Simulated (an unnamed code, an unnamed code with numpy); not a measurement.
# Ac2O3: doping and the phonons, part 3 of 3

Wanted: phonon shifts of Ac2O3 against carrier density.

unnamed code; DFT PBEsol, scalar-relativistic, plane waves, PAW.

So far. Step 7 (Self-consistent run, charge 0 e/cell): At this level the gap is 3.46 eV on the k-mesh of the self-consistent run, which can miss the band edges.

The database entry behind the starting cell is an old determination (1949), so it need not match the best structure at ambient conditions.

### Step 10. Phonons, charge 0.05 e/cell

File input.yaml:

```yaml
crystal:
  lattice:
    - [4.0800002036, 0.0, 0.0]
    - [-2.0400001018, 3.5333838237, 0.0]
    - [0.0, 0.0, 6.3]
  atoms:
    - { symbol: Ac, position: [0.3333333333, 0.6666666667, 0.2459560905] }
    - { symbol: Ac, position: [0.6666666667, 0.3333333333, 0.7540439095] }
    - { symbol: O, position: [0.0, 0.0, 0.0] }
    - { symbol: O, position: [0.3333333333, 0.6666666667, 0.6436315944] }
    - { symbol: O, position: [0.6666666667, 0.3333333333, 0.3563684056] }
total_charge: 0.05
kpoints:
  mp_grid: { grid: [9, 9, 6] }
hamiltonian:
  xc: pbesol
scf:
  occupations: { method: fermi_dirac, width: 0.026 }
  n_extra_bands: 11
output:
  eigenvalues: true
phonons:
  method: dfpt
```

The run is started by

```bash
> dft run input.yaml --threads 4 --pin off --max-ram 9216MiB --backend cpu --events-out ev --progress --plain --runs-dir out
```

Numbers of over 12 decimals in the logs are rounded to 6 here.

Output:

```text
[...]
Crystal: 5 atoms, lattice volume = 90.822 Å³
Basis set: ecut = 590 eV, 2917 PW (Γ), exchange–correlation on 80×80×120 points (8 copies of the dense FFT grid, shifted against one another)
Bands: 41, of which v1, the nominal top of the filled ones, is band 30 counted from 1 (29 counted from 0)
Symmetry: 12 space group operations
k-points: 140 of 486 (irreducible under 2 space group operations, time reversal used)
[...]
k-point 2: bands = [... 26 lower, 10.4034, 10.9682, 11.3975, 11.3975, 16.2150, 17.1066, 17.1066, 17.5502, ... 7 higher]
  k-point 139: bands = [... 26 lower, 11.0622, 11.1110, 11.5274, 11.7717, 16.5180, 16.9986, 17.5478, 18.4953, ... 7 higher]
[...]
ASR residual: 3.785e-5 → 0.000e0 eV/Å²; symmetrization residual: 4.248e-6 eV/Å²
  ASR residual per site (eV/Å²): 3.78e-5 3.78e-5 3.42e-5 4.05e-6 4.05e-6
[...]
[key lines of the parts left out:]
SCF converged after 12 iterations
Free energy (F): -33409.050858 eV
Fermi energy:    11.799767 eV
```

It took 3.4 min on 4 threads of Arm Neoverse V1, shared host; peak memory 2.8 GiB; 13 min of CPU time.

### Step 11. Self-consistent run, charge 0.2 e/cell

input.yaml, as its differences from that of step 10:

```diff
@@ -11,3 +11,3 @@
     - { symbol: O, position: [0.6666666667, 0.3333333333, 0.3563684056] }
-total_charge: 0.05
+total_charge: 0.2
 kpoints:
@@ -20,4 +20,5 @@
 output:
+  forces: true
+  stress: true
   eigenvalues: true
-phonons:
-  method: dfpt
+  populations: true
```

Output:

```text
[...]
Crystal: 5 atoms, lattice volume = 90.822 Å³
Basis set: ecut = 590 eV, 2917 PW (Γ), exchange–correlation on 80×80×120 points (8 copies of the dense FFT grid, shifted against one another)
Bands: 41, of which v1, the nominal top of the filled ones, is band 30 counted from 1 (29 counted from 0)
Symmetry: 12 space group operations
[...]
k-points: 62 of 486
[...]
k-point 2: bands = [... 26 lower, 10.3672, 10.9229, 11.3254, 11.3254, 16.2621, 17.1329, 17.1329, 17.5762, ... 7 higher]
  k-point 61: bands = [... 26 lower, 11.4027, 11.4531, 11.4531, 11.5528, 16.2173, 17.2500, 17.7002, 17.7002, ... 7 higher]
--- Löwdin populations: 5 sites ---
  site symbol       q [e]
     0     Ac     20.2664
     1     Ac     20.2664
     2      O      6.4824
     3      O      6.3576
     4      O      6.3576
  spilling = 0.001166 (of n_electrons = 59.800000)
[key lines of the parts left out:]
SCF converged after 11 iterations
Free energy (F): -33410.811063 eV
Fermi energy:    11.678199 eV
P = ⅓ Tr σ = 0.0596 GPa (0.596 kbar)
```

Run time: 12 s. Hardware: 4 threads; peak memory 0.77 GiB.

### Step 12. Phonons, charge 0.2 e/cell

input.yaml, as its differences from that of step 11:

```diff
@@ -20,5 +20,4 @@
 output:
-  forces: true
-  stress: true
   eigenvalues: true
-  populations: true
+phonons:
+  method: dfpt
```

Output:

```text
[...]
Crystal: 5 atoms, lattice volume = 90.822 Å³
Basis set: ecut = 590 eV, 2917 PW (Γ), exchange–correlation on 80×80×120 points (8 copies of the dense FFT grid, shifted against one another)
Bands: 41, of which v1, the nominal top of the filled ones, is band 30 counted from 1 (29 counted from 0)
Symmetry: 12 space group operations
k-points: 140 of 486 (irreducible under 2 space group operations, time reversal used)
[...]
k-point 2: bands = [... 26 lower, 10.3672, 10.9229, 11.3254, 11.3254, 16.2621, 17.1329, 17.1329, 17.5762, ... 7 higher]
  k-point 139: bands = [... 26 lower, 11.0199, 11.0366, 11.4714, 11.7060, 16.5514, 17.0264, 17.5709, 18.5054, ... 7 higher]
[...]
ASR residual: 5.925e-5 → 0.000e0 eV/Å²; symmetrization residual: 3.603e-6 eV/Å²
  ASR residual per site (eV/Å²): 5.93e-5 5.93e-5 5.53e-5 4.06e-5 4.06e-5
[...]
[key lines of the parts left out:]
SCF converged after 14 iterations
Free energy (F): -33410.811063 eV
Fermi energy:    11.678209 eV
```

Run time: 3.5 min. Hardware: 4 threads; peak memory 2.8 GiB.

### Step 13. The series

This step: DFT PBEsol, scalar-relativistic, plane waves, PAW (unnamed code with numpy post-processing).

At the cell of the ground state; adiabatic phonons, no LO-TO term. Series, by row:

| cell charge x on a uniform background (positive: holes) (e/cell) | carriers (cm^-3) | pressure change (GPa) | gap between the band sets (eV) | Fermi level - valence top (eV) | largest force component (eV/Å) | highest Γ mode (cm⁻¹) | lowest optical Γ mode (cm⁻¹) | lowest mode off Γ (cm⁻¹) |
| --- | --- | --- | --- | --- | --- | --- | --- | --- |
| -0.2 | 2.20e21 | -1.819 | 3.371 | 3.889 | 0.0985 | 391.3 | 77.2 | - |
| -0.05 | 5.51e20 | -0.426 | 3.431 | 3.822 | 0.0174 | 405.4 | 77.6 | - |
| 0 | 0 | 0 | 3.455 | - | 7.00e-4 | 410.5 | 78 | - |
| 0.05 | 5.51e20 | 0.506 | 3.483 | 0.0075 | 0.0165 | 404 | 77.5 | - |
| 0.2 | 2.20e21 | 2.039 | 3.572 | -0.0735 | 0.0354 | 384.9 | 76.4 | - |

Frequency against cell charge x on a uniform background (positive: holes):

| cell charge x on a uniform background (positive: holes) (e/cell) | highest Γ mode (cm⁻¹) | lowest optical Γ mode (cm⁻¹) |
| --- | --- | --- |
| -0.200 | 391 | 77.2 |
| -0.050 | 405 | 77.6 |
| 0.000 | 410 | 78 |
| 0.050 | 404 | 77.5 |
| 0.200 | 385 | 76.4 |

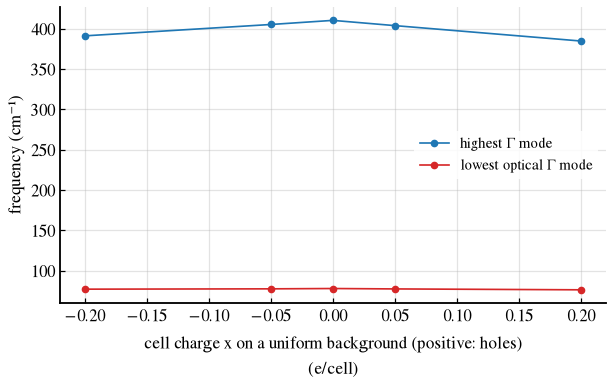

Frequency, plotted against cell charge x on a uniform background (positive: holes).

### Step 14. Summary of results

| Item | Value |
| --- | --- |
| cell charge x on a uniform background (positive: holes) (e/cell), first and last | -0.2 and 0.2 |
| pressure change (GPa), first and last | -1.819 and 2.039 |
| gap between the band sets (eV), first and last | 3.371 and 3.572 |
| Fermi level - valence top (eV), first and last | 3.889 and -0.0735 |
| largest force component (eV/Å), first and last | 0.0985 and 0.0354 |
| highest Γ mode (cm⁻¹), first and last | 391.3 and 384.9 |
| lowest optical Γ mode (cm⁻¹), first and last | 77.2 and 76.4 |

**Reading.** With electrons at 2.2e21 cm⁻³ the highest zone-centre frequency falls by 4.7 %. With holes at 2.2e21 cm⁻³ the highest zone-centre frequency falls by 6.2 %. The highest zone-centre frequency goes from 410 to 385 cm⁻¹ at the last point. Frequencies are ranked by size, not followed by pattern, so where modes cross a single mode can soften far more than these figures show. In the members of the series only the zone centre was solved for the phonons. The ions stay at the places of the neutral crystal. The added charge is neutralised by a uniform background, so no dopant atoms are present, and the pressure of such a cell depends on that convention. Spin–orbit coupling is left out, which can shift and split bands of the heavier elements.

[Launcher and loader lines and one remark on files are left out of these logs.]

[Logs are printed without paths, hosts, clocks, repeated set-up lines and the standing remarks that a program may print on its own settings, such as how far it seeks lower states.]

[Hosts, paths, dates, database ids (printed as entryN), source tags and the programs' standing remarks are cut or masked in the printed files.]
